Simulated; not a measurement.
# HfO2 (Fm-3m): modes against biaxial strain in the (001) plane, part 2 of 3

Aim: how do the optical modes of HfO2 (Fm-3m) shift and split under this strain?

DFT LDA, scalar-relativistic, plane waves, PAW; PAW set soft_1.

So far. Step 4 (Tight relaxation): The forces vanish by symmetry and the pressure is 0.001 GPa, within the tolerances set. The cell now holds 10.43 Å³/atom.

### Step 5. Zone-centre response at rest

The modes at rest are the reference of the series, and the response to a field gives the dielectric tensor and the Born charges.

Input file input.yaml:

```yaml
crystal:
  lattice:
    - [0.0, 2.5008662498, 2.5008662498]
    - [2.5008662498, 0.0, 2.5008662498]
    - [2.5008662498, 2.5008662498, 0.0]
  atoms:
    - { symbol: O, position: [0.25, 0.25, 0.25] }
    - { symbol: O, position: [0.75, 0.75, 0.75] }
    - { symbol: Hf, position: [0.0, 0.0, 0.0] }
kpoints:
  mp_grid: { grid: [8, 8, 8] }
hamiltonian:
  xc: lda
  pseudopotentials: { kind: paw, paw: { folder: soft_1 }, xc_functional: pbe }
scf:
  occupations: { method: fixed }
output:
  eigenvalues: true
phonons:
  method: dfpt
  dielectric: true
  rigid_motions: translations
```

The run is started by

```bash
> dft run input.yaml --threads 8 --pin off --max-ram 20480MiB --backend cpu --events-out ev --progress --plain --runs-dir out
```

Numbers of over 12 decimals in the logs are rounded to 6 here.

What it wrote:

```text
[...]
Crystal: 3 atoms, lattice volume = 31.282 Å³
Basis set: ecut = 420 eV, 609 PW (Γ), exchange–correlation on 48×48×48 points (8 copies of the dense FFT grid, shifted against one another)
Bands: 23, of which v1, the nominal top of the filled ones, is band 19 counted from 1 (18 counted from 0)
Symmetry: 48 space group operations
k-points: 95 of 512 (irreducible under 4 space group operations, time reversal used)
[...]
SCF iter   1: F=—  HF=-16594.311840 eV  |F-HF|=—  |Δ(HF+E_count)|=         —  Δρ=9.06e-2  dr2=1.96e0  ethr=3.10e-3  ⟨swp⟩=4.0  Hψ=7195  notcnv=0  defer=184
[...]
SCF iter   9: F=-16593.620059 eV  HF=-16593.620059 eV  |F-HF|=4.73e-11  |Δ(HF+E_count)|=  7.28e-11  Δρ=2.46e-7  dr2=2.03e-11  ethr=1.00e-12  ⟨swp⟩=8.4  Hψ=15007  notcnv=0
SCF 1 converged in 9 iterations: F = -16593.620059 eV  dr2 = 2.03e-11
[...]
DFPT response loops at Γ: preconditioner auto → none (the input reference at scf.mixing.eps_inf says where Resta's filter doesn't serve); β = 0.50; Broyden in place of MSR1
SCF converged after 9 iterations
Free energy (F): -16593.620059 eV
[...]
Internal energy: -16593.620059 eV  (E = F + TS)
E sigma→0 (E₀):  -16593.620059 eV
Fermi energy:    15.224507 eV
[...]
--- Band table (eV; the first three rows and the last of 95) ---
  k-point 0: bands = [... 15 lower, 9.4991, 14.5762, 14.5762, 14.5762, 18.9887, 18.9887, 21.1487, 26.0868]
  k-point 1: bands = [... 15 lower, 9.9831, 14.1086, 14.2603, 14.2603, 19.3145, 19.3145, 21.7498, 25.3066]
  k-point 2: bands = [... 15 lower, 11.0678, 13.1688, 13.7064, 13.7064, 19.7912, 19.7912, 22.3357, 24.7326]
  k-point 94: bands = [... 15 lower, 12.5106, 12.5106, 13.6795, 14.9995, 20.0084, 20.3684, 22.5864, 22.5864]
--- Phonons (Γ-DFPT): 2 representative perturbations + reference, on 95 of 512 k-points (Σ response iterations 9) ---
  k mesh reduced under 4 symmetry operations, with k and −k counted as one. Each operation leaves every solved perturbation unchanged. A smaller set is not considered because the run solves the response to a homogeneous field
  ASR residual: 1.094e-4 → 0.000e0 eV/Å²; symmetrization residual: 6.272e-7 eV/Å²
  ASR residual per site (eV/Å²): 2.95e-5 2.95e-5 1.09e-4
  Γ frequencies (cm⁻¹): 0.00 0.00 0.00 248.35 248.35 248.35 596.47 596.47 596.47
  ε∞ (high-frequency dielectric tensor):
        5.395184    -0.000000    -0.000000
        0.000000     5.395184     0.000000
       -0.000000    -0.000000     5.395184
  ε⁰ (static dielectric tensor: ions relaxed, cell fixed):
       34.759922     0.000000     0.000000
        0.000000    34.759922     0.000000
        0.000000     0.000000    34.759922
  ε⁰ − ε∞ (ionic part):
       29.364738     0.000000     0.000000
        0.000000    29.364738     0.000000
        0.000000     0.000000    29.364738
  softest optical mode at Γ: 248.35 cm⁻¹; the repairs (sum rule, projections) moved no ω² at Γ by more than (0.77 cm⁻¹)²
  Born effective charges Z* (e; rows j = field, columns β = displacement):
    site 0:
        -2.79476    0.00000   -0.00000
         0.00000   -2.79476   -0.00000
         0.00000    0.00000   -2.79476
    site 1:
        -2.79476    0.00000   -0.00000
        -0.00000   -2.79476   -0.00000
         0.00000    0.00000   -2.79476
    site 2:
         5.58953   -0.00000    0.00000
        -0.00000    5.58953    0.00000
         0.00000   -0.00000    5.58953
  Z* charge neutrality: 2.382e-5 e pre-enforcement
  k-mesh period / interband length: 28.3 Å / 1.35 Å = 20.98 at k = (0.0000, 0.0000, 0.0000), direct gap 4.413 eV — 14 or more, which is no proof of convergence
  optical modes at Γ without the LO–TO term, one row a degenerate level:
      ω (cm⁻¹)  modes    IR ((D/Å)²/amu)
        248.35      3            79.6941
        596.47      3             0.0000
  optical modes at Γ + LO–TO along q̂ = [1.0000, 0.0000, 0.0000]:
      ω (cm⁻¹)  modes    IR ((D/Å)²/amu)
        248.35      2            53.1294
        596.47      3             0.0000
        630.38      1            26.5647
  optical modes at Γ + LO–TO along q̂ = [0.0000, 1.0000, 0.0000]:
      ω (cm⁻¹)  modes    IR ((D/Å)²/amu)
        248.35      2            53.1294
        596.47      3             0.0000
        630.38      1            26.5647
  optical modes at Γ + LO–TO along q̂ = [0.0000, 0.0000, 1.0000]:
      ω (cm⁻¹)  modes    IR ((D/Å)²/amu)
        248.35      2            53.1294
        596.47      3             0.0000
        630.38      1            26.5647
```

The job ended after 11 s (8 threads of Arm Neoverse N1, shared host; peak memory 0.58 GiB).

This step gave:

- sum-rule residual before enforcement: 1.09e-4 eV/Å²
- miss of the charge sum rule: 2.38e-5 e
- point group: m-3m
- highest optical mode at the zone centre (no LO-TO term): 596.5 cm⁻¹
- lowest optical zone-centre mode: 248.3 cm⁻¹
- mean high-frequency dielectric constant: 5.395
- largest Born charge (third of the trace): 5.590 e
- mean static dielectric constant: 34.76
- top of the zone-centre spectrum with the field: 630.4 cm⁻¹

Without the LO-TO term. Patterns of degenerate modes are one choice out of their space. Modes at Γ, with each element's share of the kinetic energy:

| mode | frequency (cm⁻¹) | symmetry | O % | Hf % |
| --- | --- | --- | --- | --- |
| 1 | 0.0 | acoustic | 15 | 85 |
| 2 | 0.0 | acoustic | 15 | 85 |
| 3 | 0.0 | acoustic | 15 | 85 |
| 4 | 248.3 | T1u | 85 | 15 |
| 5 | 248.3 | T1u | 85 | 15 |
| 6 | 248.3 | T1u | 85 | 15 |
| 7 | 596.5 | T2g | 100 | 0 |
| 8 | 596.5 | T2g | 100 | 0 |
| 9 | 596.5 | T2g | 100 | 0 |

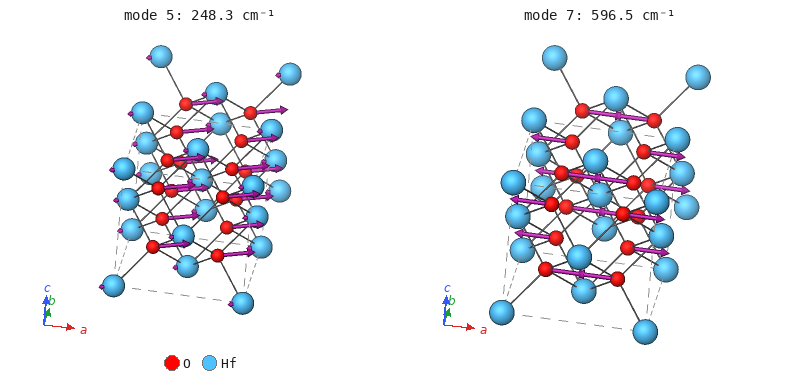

Displacement patterns of modes 5 and 7 at Γ; arrows are exaggerated. 1×2×1 conventional cells are drawn. Some periodic images of atoms are drawn too.

Optical modes at the zone centre, without and with the macroscopic field of the longitudinal modes; each column is sorted by frequency, so a row need not hold one and the same mode. Modes with and without the field, by row:

| rank among optical modes | no field (cm⁻¹) | q along (1, 0, 0) (cm⁻¹) |
| --- | --- | --- |
| 1 | 248.3 | 248.3 |
| 2 | 248.3 | 248.3 |
| 3 | 248.3 | 596.5 |
| 4 | 596.5 | 596.5 |
| 5 | 596.5 | 596.5 |
| 6 | 596.5 | 630.4 |

Born charge (rows field, columns displacement) (e), principal values of the symmetric part by kind of site:

| atom | atoms with these values | low | middle | high | mean |
| --- | --- | --- | --- | --- | --- |
| O1 | 2 | -2.79 | -2.79 | -2.79 | -2.79 |
| Hf3 | 1 | 5.59 | 5.59 | 5.59 | 5.59 |

In full for O1:

```
-2.79  0.00  0.00
 0.00 -2.79  0.00
 0.00  0.00 -2.79
```

High-frequency dielectric tensor:

```
5.40 0.00 0.00
0.00 5.40 0.00
0.00 0.00 5.40
```

Static dielectric tensor (ions relaxed, fixed cell):

```
34.76  0.00  0.00
 0.00 34.76  0.00
 0.00  0.00 34.76
```

Transverse modes. Infrared lines, with heights relative to the strongest:

| position (cm⁻¹) | label | relative intensity |
| --- | --- | --- |
| 248 | T1u | 100 |
| 596 | T2g | 0.0 |

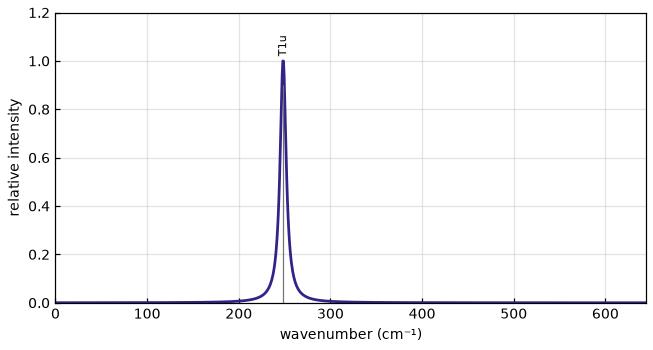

The infrared spectrum, broadened with Lorentzians of width 8 cm⁻¹; bars mark the lines.

Before it was imposed, the acoustic sum rule was missed by 1.1e-4 eV/Å² and the charge sum rule by 2.4e-5 e. Small misses are needed for a sound result but don't prove that mesh and cutoff are converged. The lowest optical mode is real, 248 cm⁻¹.

### Step 6. Relaxation of a member: biaxial strain of +4 % in the (001) plane

The cell takes a biaxial strain of +4 % in the (001) plane. The strained lengths are held, while the rest of the cell and the atoms relax.

input.yaml, the sections that differ from step 5:

```yaml
crystal:
  lattice:
    - [0.0, 2.6009008998, 2.4741204212]
    - [2.6009008998, 0.0, 2.4741204212]
    - [2.6009008998, 2.6009008998, 0.0]
  atoms:
    - { symbol: O, position: [0.25, 0.25, 0.25] }
    - { symbol: O, position: [0.75, 0.75, 0.75] }
    - { symbol: Hf, position: [0.0, 0.0, 0.0] }
  conventional_axes: [[-1, 1, 1], [1, -1, 1], [1, 1, -1]]
output:
  forces: true
  stress: true
  eigenvalues: true
relax:
  adjacent_minimum: "off"
  f_tol: 0.001
  max_steps: 60
  cell: { stress_tol: 0.01, fix: [a, b, gamma] }
# kpoints, hamiltonian, scf: as in step 5
# phonons: removed
```

What it wrote:

```text
[...]
Crystal: 3 atoms, lattice volume = 33.473 Å³
Basis set: ecut = 420 eV, 645 PW (Γ)
Bands: 23, of which v1, the nominal top of the filled ones, is band 19 counted from 1 (18 counted from 0)
Symmetry: 16 space group operations
[...]
k-points: 59 of 512
[...]
--- Relaxed structure (5 steps of the walk, 5 accepted, 2 SCFs on fresh bases) ---
[...]
cell:  # Å, volume = 33.3702 Å³
    - [0.0, 2.6009008998, 2.466503]
    - [2.6009008998, 0, 2.466503]
    - [2.6009008998, 2.6009008998, 0]
  atoms:
    - { symbol: O, position: [0.250000, 0.250000, 0.25] }
    - { symbol: O, position: [0.750000, 0.750000, 0.750000] }
    - { symbol: Hf, position: [0, 0, 0] }
[key lines of the parts left out:]
SCF converged after 5 iterations
Free energy (F): -16593.423264 eV
Fermi energy:    14.376362 eV
P = ⅓ Tr σ = -15.7812 GPa (-157.812 kbar)
```

The job ended after 5.2 s (8 threads; peak memory 0.38 GiB).

Relaxation path:

| step | energy less that of the first step (eV) | largest force component (eV/Å) | pressure (GPa) | volume (Å³) |
| --- | --- | --- | --- | --- |
| 1 | 0.0000 | 0.0000 | -16.45 | 33.47 |
| 2 | -0.0010 | 0.0000 | -15.17 | 33.28 |
| 3 | -0.0010 | 0.0000 | -15.78 | 33.37 |
| 4 | -0.0010 | 0.0000 | -15.77 | 33.37 |
| 5* | -0.0005 | 0.0000 | -15.80 | 33.37 |
| 6 | -0.0005 | 0.0000 | -15.78 | 33.37 |
| 7* | -0.0004 | 0.0000 | -15.78 | 33.37 |

Relaxation steps marked * repeat the geometry before them on a plane-wave basis chosen anew for their cell, so energy and pressure can jump there.

Forces are held to the 16 operations that the run works with; a distortion that breaks them can't arise in this run.

| conventional cell, symmetrised | before | after | change |
| --- | --- | --- | --- |
| a (Å) | 3.678 | 3.678 | +0.0 % |
| b (Å) | 3.678 | 3.678 | +0.0 % |
| c (Å) | 4.948 | 4.933 | -0.3 % |
| volume (Å³/atom) | 11.16 | 11.12 | -0.3 % |

The relaxed structure:

```
O Hf
1.0
     0.00000    2.60090    2.46650
     2.60090    0.00000    2.46650
     2.60090    2.60090    0.00000
O Hf
2 1
Direct
  0.25000 0.25000 0.25000
  0.75000 0.75000 0.75000
  0.00000 0.00000 0.00000
```

Numbers from this step:

| Property | Result |
| --- | --- |
| pressure | -15.78 GPa |
| gap on the k-mesh | 2.955 eV |
| volume per atom | 11.12 Å³ |

The forces vanish by symmetry.

### Step 7. Zone-centre modes of the member: biaxial strain of +4 % in the (001) plane

The zone-centre modes follow for biaxial strain of +4 % in the (001) plane, with the response to a field.

input.yaml, the sections that differ from step 6:

```yaml
crystal:
  lattice:
    - [0.0, 2.6009008998, 2.4665028125]
    - [2.6009008998, 0.0, 2.4665028125]
    - [2.6009008998, 2.6009008998, 0.0]
  atoms:
    - { symbol: O, position: [0.25, 0.25, 0.25] }
    - { symbol: O, position: [0.75, 0.75, 0.75] }
    - { symbol: Hf, position: [0.0, 0.0, 0.0] }
output:
  eigenvalues: true
phonons:
  method: dfpt
  dielectric: true
  rigid_motions: translations
# kpoints, hamiltonian, scf: as in step 6
# relax: removed
```

What it wrote:

```text
[...]
Crystal: 3 atoms, lattice volume = 33.370 Å³
Basis set: ecut = 420 eV, 645 PW (Γ), exchange–correlation on 60×60×60 points (8 copies of the dense FFT grid, shifted against one another)
Bands: 23, of which v1, the nominal top of the filled ones, is band 19 counted from 1 (18 counted from 0)
Symmetry: 16 space group operations
k-points: 260 of 512 (irreducible under 1 space group operation, time reversal used)
[...]
SCF iter   1: F=—  HF=-16594.103062 eV  |F-HF|=—  |Δ(HF+E_count)|=         —  Δρ=9.08e-2  dr2=2.04e0  ethr=3.10e-3  ⟨swp⟩=4.0  Hψ=19590  notcnv=0  defer=515
[...]
SCF iter   9: F=-16593.423265 eV  HF=-16593.423265 eV  |F-HF|=3.64e-12  |Δ(HF+E_count)|=  4.47e-10  Δρ=5.58e-7  dr2=3.55e-11  ethr=1.00e-12  ⟨swp⟩=8.3  Hψ=40420  notcnv=0
SCF 1 converged in 9 iterations: F = -16593.423265 eV  dr2 = 3.55e-11
[...]
NSCF: frozen V_eff on 3 k-points
[...]
SCF converged after 9 iterations
Free energy (F): -16593.423265 eV
[...]
Internal energy: -16593.423265 eV  (E = F + TS)
E sigma→0 (E₀):  -16593.423265 eV
Fermi energy:    14.376361 eV
[...]
--- Band table (eV; the first three rows and the last of 260) ---
  k-point 0: bands = [... 15 lower, 8.7190, 13.1451, 13.1451, 13.8544, 17.3314, 17.6981, 19.5705, 23.9797]
  k-point 1: bands = [... 15 lower, 9.1159, 12.7419, 12.8731, 13.4868, 17.6576, 17.9795, 20.1358, 23.3224]
  k-point 2: bands = [... 15 lower, 10.0738, 11.9188, 12.4063, 12.8191, 18.2008, 18.3331, 20.7320, 22.7904]
  k-point 259: bands = [... 15 lower, 10.9052, 11.2734, 12.1238, 12.2164, 18.2134, 18.4241, 20.6237, 22.6195]
[...]
k mesh reduced under 1 symmetry operation, with k and −k counted as one. Each operation leaves every solved perturbation unchanged. A smaller set is not considered because the run solves the response to a homogeneous field
  ASR residual: 6.090e-5 → 0.000e0 eV/Å²; symmetrization residual: 5.602e-6 eV/Å²
  ASR residual per site (eV/Å²): 2.71e-5 2.71e-5 6.09e-5
  Γ frequencies (cm⁻¹): 0.00 0.00 0.00 164.63 164.63 185.53 505.28 505.28 600.03
  ε∞ (high-frequency dielectric tensor):
        5.584285     0.000000     0.000000
        0.000000     5.584285     0.000000
        0.000000     0.000000     5.221168
  ε⁰ (static dielectric tensor: ions relaxed, cell fixed):
       70.608047     0.000000    -0.000000
        0.000000    70.608047     0.000000
       -0.000000     0.000000    50.118128
  ε⁰ − ε∞ (ionic part):
       65.023762     0.000000    -0.000000
        0.000000    65.023762     0.000000
       -0.000000     0.000000    44.896960
[...]
Born effective charges Z* (e; rows j = field, columns β = displacement):
    site 0:
        -2.84726    0.00000    0.00000
         0.00000   -2.84726    0.00000
         0.00000   -0.00000   -2.66641
    site 1:
        -2.84726    0.00000    0.00000
         0.00000   -2.84726   -0.00000
         0.00000    0.00000   -2.66641
    site 2:
         5.69452    0.00000    0.00000
         0.00000    5.69452    0.00000
         0.00000    0.00000    5.33281
  Z* charge neutrality: 2.705e-5 e pre-enforcement
[...]
optical modes at Γ without the LO–TO term, one row a degenerate level:
      ω (cm⁻¹)  modes    IR ((D/Å)²/amu)
        164.63      2            55.1440
        185.53      1            24.1806
        505.28      2             0.0000
        600.03      1             0.0000
  optical modes at Γ + LO–TO along q̂ = [1.0000, 0.0000, 0.0000]:
      ω (cm⁻¹)  modes    IR ((D/Å)²/amu)
        164.63      1            27.5720
        185.53      1            24.1806
        505.28      2             0.0000
        585.38      1            27.5720
        600.03      1             0.0000
  optical modes at Γ + LO–TO along q̂ = [0.0000, 1.0000, 0.0000]:
      ω (cm⁻¹)  modes    IR ((D/Å)²/amu)
        164.63      1            27.5720
        185.53      1            24.1806
        505.28      2             0.0000
        585.38      1            27.5720
        600.03      1             0.0000
  optical modes at Γ + LO–TO along q̂ = [0.0000, 0.0000, 1.0000]:
      ω (cm⁻¹)  modes    IR ((D/Å)²/amu)
        164.63      2            55.1440
        505.28      2             0.0000
        574.83      1            24.1806
        600.03      1             0.0000
```

Run time: 45 s. Hardware: 8 threads; peak memory 1.1 GiB; 5.2 min of CPU time.

This step gave:

* sum-rule residual before enforcement: 6.09e-5 eV/Å²
* miss of the charge sum rule: 2.70e-5 e
* point group: 4/mmm
* highest optical mode at the zone centre (no LO-TO term): 600.0 cm⁻¹
* lowest optical zone-centre mode: 164.6 cm⁻¹
* mean high-frequency dielectric constant: 5.463
* largest Born charge (third of the trace): 5.574 e
* mean static dielectric constant: 63.78
* top of the zone-centre spectrum with the field: 600.0 cm⁻¹

Without the LO-TO term. Patterns of degenerate modes are one choice out of their space. Modes at Γ, with each element's share of the kinetic energy:

| mode | frequency (cm⁻¹) | symmetry | O % | Hf % |
| --- | --- | --- | --- | --- |
| 1 | 0.0 | acoustic | 15 | 85 |
| 2 | 0.0 | acoustic | 15 | 85 |
| 3 | 0.0 | acoustic | 15 | 85 |
| 4 | 164.6 | Eu | 85 | 15 |
| 5 | 164.6 | Eu | 85 | 15 |
| 6 | 185.5 | A2u | 85 | 15 |
| 7 | 505.3 | Eg | 100 | 0 |
| 8 | 505.3 | Eg | 100 | 0 |
| 9 | 600.0 | B1g | 100 | 0 |

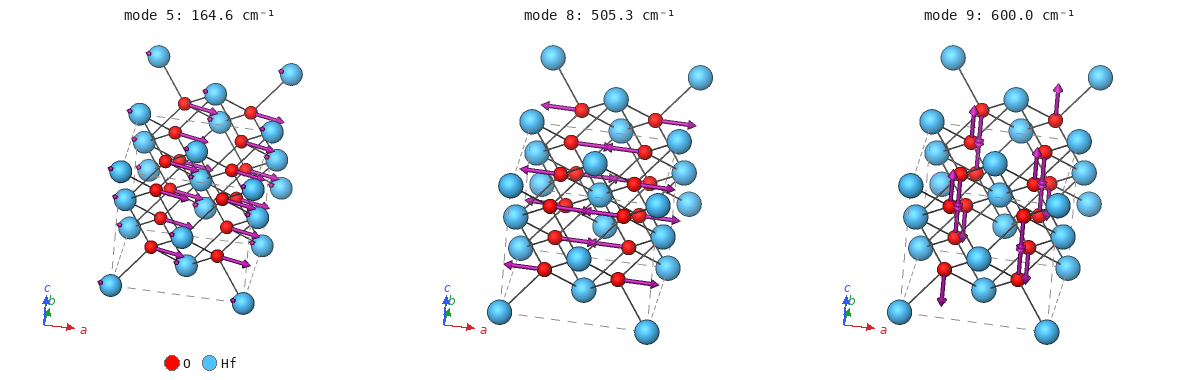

Displacement patterns of modes 5, 8 and 9 at Γ; arrows are exaggerated. 1×2×1 conventional cells are drawn. Some periodic images of atoms are drawn too.

Transverse modes. Infrared lines, with heights relative to the strongest:

| position (cm⁻¹) | label | relative intensity |
| --- | --- | --- |
| 165 | Eu | 100 |
| 186 | A2u | 44 |
| 505 | Eg | 0.0 |
| 600 | B1g | 0.0 |

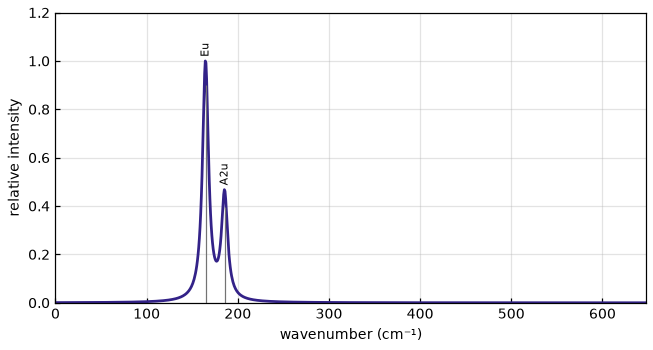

The infrared spectrum, broadened with Lorentzians of width 8 cm⁻¹; bars mark the lines.

Without the LO-TO term the lowest optical mode is real, 165 cm⁻¹, and the highest lies at 600.0 cm⁻¹.

### Step 8. Relaxation of a member: biaxial strain of -4 % in the (001) plane

The cell takes a biaxial strain of -4 % in the (001) plane. The strained lengths are held, while the rest of the cell and the atoms relax.

input.yaml, the sections that differ from step 7:

```yaml
crystal:
  lattice:
    - [0.0, 2.4008315998, 2.5336216773]
    - [2.4008315998, 0.0, 2.5336216773]
    - [2.4008315998, 2.4008315998, 0.0]
  atoms:
    - { symbol: O, position: [0.25, 0.25, 0.25] }
    - { symbol: O, position: [0.75, 0.75, 0.75] }
    - { symbol: Hf, position: [0.0, 0.0, 0.0] }
  conventional_axes: [[-1, 1, 1], [1, -1, 1], [1, 1, -1]]
output:
  forces: true
  stress: true
  eigenvalues: true
relax:
  adjacent_minimum: "off"
  f_tol: 0.001
  max_steps: 60
  cell: { stress_tol: 0.01, fix: [a, b, gamma] }
# kpoints, hamiltonian, scf: as in step 7
# phonons: removed
```

What it wrote:

```text
[...]
Crystal: 3 atoms, lattice volume = 29.208 Å³
Basis set: ecut = 420 eV, 561 PW (Γ)
Bands: 23, of which v1, the nominal top of the filled ones, is band 19 counted from 1 (18 counted from 0)
Symmetry: 16 space group operations
[...]
k-points: 59 of 512
[...]
--- Relaxed structure (6 steps of the walk, 6 accepted, 2 SCFs on fresh bases) ---
[...]
cell:  # Å, volume = 29.3491 Å³
    - [0.0, 2.4008315998, 2.545898]
    - [2.4008315998, 0, 2.545898]
    - [2.4008315998, 2.4008315998, 0]
  atoms:
    - { symbol: O, position: [0.250000, 0.250000, 0.250000] }
    - { symbol: O, position: [0.750000, 0.750000, 0.750000] }
    - { symbol: Hf, position: [0, 0, 0] }
[key lines of the parts left out:]
SCF converged after 6 iterations
Free energy (F): -16593.391570 eV
Fermi energy:    16.808355 eV
P = ⅓ Tr σ = 20.7200 GPa (207.200 kbar)
```

Wall time 5.9 s (8 threads); peak memory 0.37 GiB.

The steps of the relaxation:

| step | energy less that of the first step (eV) | largest force component (eV/Å) | pressure (GPa) | volume (Å³) |
| --- | --- | --- | --- | --- |
| 1 | 0.0000 | 0.0000 | 22.49 | 29.21 |
| 2 | -0.0001 | 0.0000 | 19.91 | 29.41 |
| 3 | -0.0007 | 0.0000 | 20.70 | 29.35 |
| 4 | -0.0007 | 0.0000 | 20.71 | 29.35 |
| 5* | -0.0015 | 0.0000 | 20.76 | 29.35 |
| 6 | -0.0015 | 0.0000 | 20.73 | 29.35 |
| 7 | -0.0015 | 0.0000 | 20.72 | 29.35 |
| 8* | -0.0015 | 0.0000 | 20.72 | 29.35 |

Relaxation steps marked * repeat the geometry before them on a plane-wave basis chosen anew for their cell, so energy and pressure can jump there.

The run keeps the 16 symmetry operations that it works with, so distortions that break them were not tested.

| conventional cell, symmetrised | before | after | change |
| --- | --- | --- | --- |
| a (Å) | 3.395 | 3.395 | -0.0 % |
| b (Å) | 3.395 | 3.395 | -0.0 % |
| c (Å) | 5.067 | 5.092 | +0.5 % |
| volume (Å³/atom) | 9.74 | 9.78 | +0.5 % |

The relaxed structure:

```xyz
3
Lattice="0.0000 2.4008 2.5459 2.4008 0.0000 2.5459 2.4008 2.4008 0.0000" Properties=species:S:1:pos:R:3 pbc="T T T"
O     1.2004    1.2004    1.2729
O     3.6012    3.6012    3.8188
Hf    0.0000    0.0000    0.0000
```

Numbers from this step:

```yaml
pressure: 20.72 GPa
gap_on_the_k_mesh: 3.065 eV
volume_per_atom: 9.783 Å³
```

The forces vanish by symmetry.

The cell grew by 0.5 % in volume.

(Continued in part 3 of 3.)

[Logs are printed without paths, hosts, clocks, repeated set-up lines and the standing remarks that a program may print on its own settings, such as how far it seeks lower states.]

[Hosts, paths, dates, database ids (printed as entryN), source tags and the programs' standing remarks are cut or masked in the printed files.]
